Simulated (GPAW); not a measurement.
# Zr L₃-edge XANES of Zr on a Y site in YAlSi, part 2 of 3

Aim: near-edge spectra at the defect, next to it and farther off in Zr on a Y site in YAlSi.

GPAW 26.7.0; X-ray absorption from dipole matrix elements to empty bands, plane-wave PAW PBE.

So far. Step 3 (The field without a hole): The mesh shows no gap, so the system is treated as a metal and the core electron is put at the Fermi level (neutral cell).

## Step 5: Spectrum with XCH, Zr atom 1

The holes are 7.0 Å apart. In GPAW the data set carries the hole's charge, so charge=0 means a charged cell and charge=-1 a neutral one. The excited electron is kept in the cell, where it fills the lowest empty states and screens the hole. After the field has converged, empty bands are computed with the density fixed and the dipole matrix elements are summed.

The absorber has 2 Si at 2.87 Å, 2 Si at 2.94 Å, 1 Si at 2.95 Å and 4 Al at 3.12 Å (9-fold; the defect atom itself).

xas.py reads:

```python
import numpy as np
from ase import Atoms
from ase.parallel import parprint, paropen
from gpaw import GPAW, PW, FermiDirac, Mixer, MixerDif, setup_paths
from gpaw.test import gen
setup_paths.insert(0, '.')
gen('Zr', name='fch2p', xcname='PBE', corehole=(2, 1, 1), write_xml=True)
from gpaw.mpi import world
world.barrier()

atoms = Atoms('ZrY5Si6Al6',
    cell=[[-3.99476, 0, -5.7085],
     [-5.99214, -5.14915, 0],
     [-5.99214, 5.14915, 0]],
    scaled_positions=[[0.7507463, 0.7262991, 0.1068773],
     [0.7522612, 0.0557504, 0.4459348],
     [0.749212, 0.386963, 0.7775882],
     [0.2488193, 0.2783835, 0.888876],
     [0.2507531, 0.6112058, 0.2223538],
     [0.2525803, 0.9440906, 0.5546126],
     [0.7508894, 0.0125806, 0.8201661],
     [0.7532801, 0.3578411, 0.1480969],
     [0.7481949, 0.6848644, 0.4754073],
     [0.2607081, 0.9778807, 0.1814712],
     [0.2507729, 0.3166434, 0.5162642],
     [0.240756, 0.6511849, 0.8553044],
     [0.9996482, 0.9988102, 0.002018],
     [0.0011693, 0.332252, 0.3340184],
     [0.9975648, 0.6659989, 0.669105],
     [0.5038279, 0.1646338, 0.1667055],
     [0.5001407, 0.4992913, 0.5012219],
     [0.5019461, 0.8309353, 0.8342688]],
    magmoms=[0.5, 0.0, 0.0, 0.0, 0.0, 0.0, 0.0, 0.0, 0.0, 0.0, 0.0, 0.0, 0.0, 0.0, 0.0, 0.0, 0.0, 0.0],
    pbc=True)
atoms.calc = calc = GPAW(legacy_gpaw=True, mode=PW(400, force_complex_dtype=True), xc='PBE', setups={0: 'fch2p'},
    kpts={'size': (3, 2, 2), 'gamma': True}, occupations=FermiDirac(0.1),
    charge=-1, mixer=MixerDif(0.05, 8, 50), maxiter=150,
    convergence={'density': 0.0001, 'eigenstates': 1e-6}, txt='scf.txt')
energy = atoms.get_potential_energy() + calc.get_reference_energy()
ef = calc.get_fermi_level()
out = dict(energy=energy, fermi=ef, forces=atoms.get_forces().tolist(), magmoms=atoms.get_magnetic_moments().tolist())
parprint(f'all-electron energy {energy:.4f} eV, Fermi level {ef:.4f} eV')
ev = np.array([[calc.get_eigenvalues(k, s) for k in range(len(calc.get_ibz_k_points()))] for s in range(calc.get_number_of_spins())])
out['homo'], out['lumo'], out['counts'] = ev[ev < ef].max(), ev[ev > ef].min(), sorted(set((ev < ef).sum((0, 2)).tolist()))
out['filled'] = (ev[:, 0] < ef).sum(1).tolist()

from ase.units import Ha
from gpaw.xas import dipole_matrix_elements
nb = int(calc.get_number_of_electrons() / 2) + 195
top, nb = nb, nb + 8 + nb // 12
nscf = calc.fixed_density(kpts={'size': (4, 3, 3), 'gamma': True}, nbands=nb,
    convergence={'bands': top, 'eigenstates': 5e-3}, maxiter=60, txt='nscf.txt')
cell = atoms.cell.array
ops = [cell.T @ U.T @ np.linalg.inv(cell.T) for U in nscf.wfs.kd.symmetry.op_scc]
E = np.arange(-6, 28, 0.1)
fwhm = np.interp(E, [4, 25], [1.57, 3.5])
Y, X, zero, highest = 0, 0, 1e9, 1e9
for spin in range(nscf.get_number_of_spins()):
    wfs = nscf.wfs
    mine = wfs.bd.get_slice()  # this rank's bands
    A = dipole_matrix_elements(wfs.setups[0])
    eps = np.zeros((wfs.kd.nibzkpts, nb))
    d = np.zeros((3, A.shape[1], wfs.kd.nibzkpts, nb), complex)
    for kpt in wfs.kpt_u:
        if kpt.s == spin and 0 in kpt.P_ani:
            eps[kpt.k, mine] = kpt.eps_n * Ha
            d[:, :, kpt.k, mine] = (kpt.weight * wfs.nspins / 2) ** 0.5 * np.inner(A, kpt.P_ani[0])
    world.sum(eps)
    world.sum(d)
    T = np.einsum('amkn,bmkn->abkn', d, d.conj()).real
    T = sum(np.einsum('ai,ijkn,bj->abkn', R, T, R) for R in ops) / len(ops)
    empty = eps > ef
    zero, highest = min(zero, eps[empty].min()), min(highest, eps[:, top - 1].min())
    lines = [(eps, T, empty)] if spin == 0 else lines + [(eps, T, empty)]
for eps, T, empty in lines:
    f = np.einsum('aakn->akn', T).reshape(3, -1)
    x = eps.ravel() - zero
    w = np.interp(x, E, fwhm) / 2.35482
    g = np.exp(-0.5 * ((E[:, None] - x) / w) ** 2) / (w * (2 * np.pi) ** 0.5)
    Y = Y + (f * empty.ravel()) @ g.T
    X = X + (f * ~empty.ravel()) @ g.T
out.update(E=E.round(2).tolist(), xas=Y.tolist(), xes=X.tolist(), zero=zero, valid=highest - zero, nk=len(eps), nb=nb)
for i in range(0, len(E), 10):
    parprint(f'{E[i]:7.2f}', *(f'{v:10.3e}' for v in Y[:, i]))
import json
with paropen('out.json', 'w') as f:
    json.dump(out, f)
```

The run is started by

```sh
OMP_NUM_THREADS=1 mpirun -n 4 gpaw python xas.py
```

Numbers of over 12 decimals in the logs are rounded to 6 here.

Output:

```text
Input parameters:
  charge: -1
  convergence: {density: 0.0001,
                eigenstates: 1e-06}
  kpts: {gamma: True,
         size: (3, 2, 2)}
  maxiter: 150
  mixer: {backend: pulay,
          beta: 0.05,
          method: difference,
          nmaxold: 8,
          weight: 50}
  mode: {ecut: 400.0,
         force_complex_dtype: True,
         name: pw}
  occupations: {fixmagmom: False,
                name: fermi-dirac,
                width: 0.1}
  setups: {0: fch2p}
  xc: PBE

Initialize ...

[... PAW data sets ...]

Reference energy: -643036.942046  # eV

Spin-polarized calculation.
Initial magnetic moment: 0.500000

[... convergence settings ...]
Symmetries present (total): 1
  [... symmetry matrices ...]

12 k-points: 3 x 2 x 2 Monkhorst-Pack grid + [0.000000,1/4,1/4]
8 k-points in the irreducible part of the Brillouin zone
       k-points in crystal coordinates                weights
   0:     0.00000000    0.00000000    0.00000000          1/12
   1:     0.00000000    0.00000000    0.50000000          1/12
   2:     0.00000000    0.50000000    0.00000000          1/12
   3:     0.00000000    0.50000000    0.50000000          1/12
   4:     0.33333333    0.00000000    0.00000000          2/12
   5:     0.33333333    0.00000000    0.50000000          2/12
   6:     0.33333333    0.50000000    0.00000000          2/12
   7:     0.33333333    0.50000000    0.50000000          2/12

Wave functions: Plane wave expansion
  Cutoff energy: 400.000 eV
  Number of coefficients (min, max): 6391, 6408
  Pulay-stress correction: 0.000000 eV/Ang^3 (de/decut=0.000000)
  Using FFTW library
  Wavefunction extrapolation:
    Improved wavefunction reuse through dual PAW basis

Occupation numbers: Fermi-Dirac:
  width: 0.1000  # eV

Eigensolver
   Davidson(niter=2)

Densities:
  Coarse grid: 35*40*40 grid
  Fine grid: 70*80*80 grid
  Total Charge: 0.000000

Density mixing:
  Method: difference
  Backend: pulay
  Linear mixing parameter: 0.05
  old densities: 8
  Width of damping distribution: 1.1
  Damping of long wavelength oscillations: 50

[... Hamiltonian set-up ...]
Number of atoms: 18
Number of atomic orbitals: 126
Number of bands in calculation: 71
Number of valence electrons: 110
Bands to converge: occupied

... initialized

Initializing position-dependent things.

Density initialized from atomic densities
Creating initial wave functions:
  71 bands from LCAO basis set

                      Y      Al
                Si       Si

              Y       SY
          Al    YSi Al    Y  Al

              Si        Si
          Al      Zr

            Al

Atomic positions and initial magnetic moments

Positions:
   0 Zr    -7.991561   -3.189496   -4.285635    ( 0.0000,  0.0000,  0.5000)
   1 Y     -6.011271    2.009118   -4.294283    ( 0.0000,  0.0000,  0.0000)
   2 Y     -9.971076    2.011388   -4.276877    ( 0.0000,  0.0000,  0.0000)
   3 Y     -7.988356    3.143517   -1.420385    ( 0.0000,  0.0000,  0.0000)
   4 Y     -5.996504   -2.002257   -1.431424    ( 0.0000,  0.0000,  0.0000)
   5 Y     -9.989437   -2.005481   -1.441855    ( 0.0000,  0.0000,  0.0000)
   6 Si    -7.989558    4.158379   -4.286452    ( 0.0000,  0.0000,  0.0000)
[...]
15 Al    -3.998103    0.010667   -2.876102    ( 0.0000,  0.0000,  0.0000)
  16 Al    -7.993157    0.009941   -2.855053    ( 0.0000,  0.0000,  0.0000)
  17 Al   -11.983290    0.017165   -2.865359    ( 0.0000,  0.0000,  0.0000)

Unit cell:
           periodic     x           y           z      points  spacing
  1. axis:    yes   -3.994760    0.000000   -5.708500    35     0.1631
  2. axis:    yes   -5.992140   -5.149150    0.000000    40     0.1777
  3. axis:    yes   -5.992140    5.149150    0.000000    40     0.1777

  Lengths:   6.967430   7.900600   7.900600
  Angles:   81.346081  64.224221  64.224221

Effective grid spacing dv^(1/3) = 0.1846

[...]
2 Y  ( 0.000000,  0.000000,  0.000882)
   3 Y  ( 0.000000,  0.000000, -0.002589)
   4 Y  ( 0.000000,  0.000000, -0.001202)
   5 Y  ( 0.000000,  0.000000, -0.002593)
   6 Si ( 0.000000,  0.000000,  0.001658)
   7 Si ( 0.000000,  0.000000,  0.002579)
   8 Si ( 0.000000,  0.000000,  0.002573)
   9 Si ( 0.000000,  0.000000,  0.002427)
  10 Si ( 0.000000,  0.000000,  0.000812)
  11 Si ( 0.000000,  0.000000,  0.002428)
  12 Al ( 0.000000,  0.000000,  0.001538)
  13 Al ( 0.000000,  0.000000,  0.000965)
  14 Al ( 0.000000,  0.000000,  0.001539)
  15 Al ( 0.000000,  0.000000,  0.001541)
  16 Al ( 0.000000,  0.000000,  0.000947)
  17 Al ( 0.000000,  0.000000,  0.001536)

Energy contributions relative to reference atoms: (reference = -643036.942046)

Kinetic:        +65.699908
Potential:      -50.027794
External:        +0.000000
XC:            -125.152136
Entropy (-ST):   -0.191155
Local:           -0.940013
SIC:             +0.000000
--------------------------
Free energy:   -110.611189
Extrapolated:  -110.515612

Spin contamination: 0.076382 electrons
Showing only first 2 kpts
                      Up                     Down
 Kpt  Band  Eigenvalues  Occupancy  Eigenvalues  Occupancy
  0    53      7.29729    0.99538      7.27936    0.99613
  0    54      7.30808    0.99485      7.29953    0.99527
  0    55      7.40662    0.98633      7.40025    0.98717
  0    56      8.04297    0.11061      7.88932    0.36633

  1    53      7.74185    0.71641      7.72831    0.74311
  1    54      7.90893    0.32211      7.76784    0.66079
  1    55      8.23654    0.01763      8.10646    0.06184
  1    56      8.49941    0.00129      8.43449    0.00247

Fermi level: 7.83452

No gap
No difference between direct/indirect transitions

Forces in eV/Ang:
  0 Zr    0.00419   -0.22516   -0.00092
  1 Y    -0.02436    0.15672   -0.00880
  2 Y     0.03399    0.14826    0.01178
  3 Y    -0.06826   -0.08046    0.10158
  4 Y     0.01636   -0.14434    0.00199
  5 Y     0.06697   -0.08468   -0.10809
  6 Si   -0.01048    0.09449    0.00600
[...]
15 Al    0.12003    0.05588    0.02634
 16 Al    0.01087    0.05677    0.05038
 17 Al   -0.11155    0.05614    0.08940
Scalar-relativistic atomic PBE calculation for Zr (Zirconium, Z=40)
Core hole in 2p state (2p occupation: 5.0)
750 radial gridpoints.
|------------------------------------------------|
|------------------------------------------------|
[... the atom generator's iteration count ...]

Energy contributions:
-------------------------
Kinetic:    +3613.302408
XC:          -109.827760
Potential:  -7018.231933
-------------------------
Total:      -3514.757286

state      eigenvalue         ekin         rmax
-----------------------------------------------
1s^2.0 :  -660.291809   831.940979        0.024
2s^2.0 :   -94.128116   169.777823        0.136
2p^5.0 :   -84.736872   163.903555        0.109
3s^2.0 :   -16.209396    44.781389        0.402
3p^6.0 :   -13.040828    41.600446        0.394
3d^10.0:    -7.804118    37.133232        0.335
4s^2.0 :    -2.561852     9.890057        1.043
4p^6.0 :    -1.711222     8.064984        1.126
4d^2.0 :    -0.520393     4.289153        1.409
5s^2.0 :    -0.422467     1.550465        2.810
5p^0.0 :    -0.268081     1.039057        3.382
-----------------------------------------------
(units: Bohr and Hartree)

Generating PAW setup
Kinetic energy of the core from tauc = 3596.650025
Cutoffs:
rc(s)=2.500
rc(p)=2.520
rc(d)=2.350
rc(vbar)=2.400
rc(comp)=2.370
rc(nct)=2.520

Kinetic energy of the core states: 3533.453156
Charge: 1.0
Core electrons: 27.0
Valence electrons: 12.0
Pseudo-core charge: 0.000500
Shape function alpha=1.780
Pseudo-electron charge 6.333095
state    eigenvalue         norm
--------------------------------
4s(2) :    -2.561852     0.462666
5s(2) :    -0.422467     0.974861
4p(6) :    -1.711222     0.348965
5p(0) :    -0.268081     0.964401
4d(2) :    -0.520393     0.681877
*d    :     0.479607
--------------------------------

Diagonalizing with gridspacing h=0.050

state   all-electron     PAW
-------------------------------
4s:      -2.561852    -2.562342
4p:      -1.711222    -1.711912
4d:      -0.520393    -0.521026
*f:                   -0.034604
-------------------------------
all-electron energy -643147.4577 eV, Fermi level 7.8345 eV
  -6.00  1.024e-23  1.344e-23  1.398e-23
  -5.00  3.005e-18  4.087e-18  4.110e-18
  -4.00  9.719e-14  1.365e-13  1.326e-13
  -3.00  3.550e-10  5.094e-10  4.784e-10
  -2.00  1.530e-07  2.187e-07  1.996e-07
  -1.00  8.457e-06  1.144e-05  1.027e-05
  -0.00  6.993e-05  8.267e-05  7.610e-05
[...]
25.00  1.915e-05  1.923e-05  1.935e-05
  26.00  2.039e-05  2.094e-05  2.082e-05
  27.00  2.232e-05  2.337e-05  2.268e-05
[key lines of the parts left out:]
Converged after 20 iterations.
Dipole moment: (-0.958661, -1.806429, 0.004212) |e|*Ang
```

Elapsed: 9.3 min, on 4 MPI ranks of Arm Neoverse V1, shared host; peak memory 1.1 GiB.

The Zr L₃ spectrum, Zr atom 1, excited-electron core hole (neutral cell) (energy from the lowest empty level; intensity scaled to a mean of 1 over the first 20 eV):

```tsv
E (eV)	isotropic	ε ∥ x	ε ∥ y	ε ∥ z
-2.0	0.01	0.00	0.01	0.01
-0.5	0.96	0.84	1.07	0.97
1.0	3.28	3.28	3.16	3.41
2.5	2.45	2.61	2.41	2.34
4.0	1.57	1.40	1.70	1.61
5.5	0.93	0.96	0.95	0.87
7.0	0.70	0.69	0.68	0.74
8.5	0.57	0.52	0.58	0.61
10.0	0.50	0.49	0.51	0.49
11.5	0.55	0.60	0.54	0.51
13.0	0.54	0.58	0.52	0.53
14.5	0.51	0.52	0.49	0.53
16.0	0.52	0.52	0.51	0.53
17.5	0.48	0.47	0.48	0.50
19.0	0.45	0.43	0.46	0.46
20.5	0.44	0.44	0.46	0.43
22.0	0.47	0.48	0.48	0.45
23.5	0.50	0.51	0.50	0.49
25.0	0.53	0.52	0.53	0.53
26.5	0.59	0.58	0.60	0.59
```

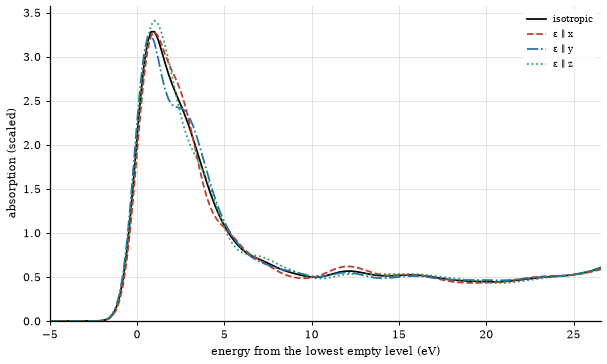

The Zr L₃ edge, Zr atom 1, excited-electron core hole (neutral cell): main maxima at 1.0 and 12.2 eV.

Main maxima below 26 eV (height): 1.0 eV (3.28) and 12.2 eV (0.57). At an L edge the dipole rule selects empty d (and weakly s) states on the absorber, and the strong line at the onset measures the empty part of its d band.

The energy difference (zero at 2239 eV) isn't read as a photon energy: for so heavy an absorber the terms left out (core spin–orbit splitting, the hole's spin, the functional's error) amount to tens of eV or more.

## Step 6: Reference energy of the cell

The absorbing element, whose data set is made anew, changes for the next run, so it gets a reference energy of its own.

scf.py reads:

```python
import numpy as np
from ase import Atoms
from ase.parallel import parprint, paropen
from gpaw import GPAW, PW, FermiDirac, Mixer, MixerDif, setup_paths
from gpaw.test import gen
setup_paths.insert(0, '.')
gen('Si', name='nch1s', xcname='PBE', corehole=(1, 0, 0), write_xml=True)
from gpaw.mpi import world
world.barrier()

atoms = Atoms('ZrY5Si6Al6',
    cell=[[-3.99476, 0, -5.7085],
     [-5.99214, -5.14915, 0],
     [-5.99214, 5.14915, 0]],
    scaled_positions=[[0.7507463, 0.7262991, 0.1068773],
     [0.7522612, 0.0557504, 0.4459348],
     [0.749212, 0.386963, 0.7775882],
     [0.2488193, 0.2783835, 0.888876],
     [0.2507531, 0.6112058, 0.2223538],
     [0.2525803, 0.9440906, 0.5546126],
     [0.7508894, 0.0125806, 0.8201661],
     [0.7532801, 0.3578411, 0.1480969],
     [0.7481949, 0.6848644, 0.4754073],
     [0.2607081, 0.9778807, 0.1814712],
     [0.2507729, 0.3166434, 0.5162642],
     [0.240756, 0.6511849, 0.8553044],
     [0.9996482, 0.9988102, 0.002018],
     [0.0011693, 0.332252, 0.3340184],
     [0.9975648, 0.6659989, 0.669105],
     [0.5038279, 0.1646338, 0.1667055],
     [0.5001407, 0.4992913, 0.5012219],
     [0.5019461, 0.8309353, 0.8342688]],
    magmoms=[0.5, 0.0, 0.0, 0.0, 0.0, 0.0, 0.0, 0.0, 0.0, 0.0, 0.0, 0.0, 0.0, 0.0, 0.0, 0.0, 0.0, 0.0],
    pbc=True)
atoms.calc = calc = GPAW(legacy_gpaw=True, mode=PW(400, force_complex_dtype=True), xc='PBE', setups={8: 'nch1s'},
    kpts={'size': (3, 2, 2), 'gamma': True}, occupations=FermiDirac(0.1),
    charge=0, mixer=MixerDif(0.05, 8, 50), maxiter=150,
    convergence={'density': 0.0001, 'eigenstates': 1e-6}, txt='scf.txt')
energy = atoms.get_potential_energy() + calc.get_reference_energy()
ef = calc.get_fermi_level()
out = dict(energy=energy, fermi=ef, forces=atoms.get_forces().tolist(), magmoms=atoms.get_magnetic_moments().tolist())
parprint(f'all-electron energy {energy:.4f} eV, Fermi level {ef:.4f} eV')
ev = np.array([[calc.get_eigenvalues(k, s) for k in range(len(calc.get_ibz_k_points()))] for s in range(calc.get_number_of_spins())])
out['homo'], out['lumo'], out['counts'] = ev[ev < ef].max(), ev[ev > ef].min(), sorted(set((ev < ef).sum((0, 2)).tolist()))
out['filled'] = (ev[:, 0] < ef).sum(1).tolist()
import json
with paropen('out.json', 'w') as f:
    json.dump(out, f)
```

The run is started by

```sh
OMP_NUM_THREADS=1 mpirun -n 4 gpaw python scf.py
```

Output:

```text
Input parameters:
  convergence: {density: 0.0001,
                eigenstates: 1e-06}
  kpts: {gamma: True,
         size: (3, 2, 2)}
  maxiter: 150
  mixer: {backend: pulay,
          beta: 0.05,
          method: difference,
          nmaxold: 8,
          weight: 50}
  mode: {ecut: 400.0,
         force_complex_dtype: True,
         name: pw}
  occupations: {fixmagmom: False,
                name: fermi-dirac,
[...]
3s(2) :    -0.397334     1.109262
*s    :     0.602666
3p(2) :    -0.149969     1.005769
*p    :     0.850031
*d    :     0.000000
--------------------------------

Diagonalizing with gridspacing h=0.050

state   all-electron     PAW
-------------------------------
3s:      -0.397334    -0.397486
3p:      -0.149969    -0.150100
*d:                    0.031888
*f:                    0.068154
-------------------------------
all-electron energy -645386.4399 eV, Fermi level 7.7997 eV
[key lines of the parts left out:]
Converged after 17 iterations.
Dipole moment: (-1.095505, -2.004074, -0.224667) |e|*Ang
Free energy:    -97.410398
Fermi level: 7.79972
```

The job ended after 85 s (4 MPI ranks; peak memory 0.62 GiB; 5.7 min of CPU time).

Reference energy: -645386.440 eV with the cores included.

(Part 2 of 3 ends here.)

[Banner, clock and machine lines of the logs are left out without a mark of their own.]

[Logs are printed without paths, hosts, clocks, repeated set-up lines and the standing remarks that a program may print on its own settings, such as how far it seeks lower states.]

[Hosts, paths, dates, database ids (printed as entryN), source tags and the programs' standing remarks are cut or masked in the printed files.]

[Lists of maxima count a maximum above −3 eV only where it reaches 4 % of the highest in the window and stands out from its surroundings by 2 % of it (1.5 % where it reaches 55 %); shoulders and weaker maxima are passed over, and of the rest the first, up to two pre-edge ones and the few strongest are named.]
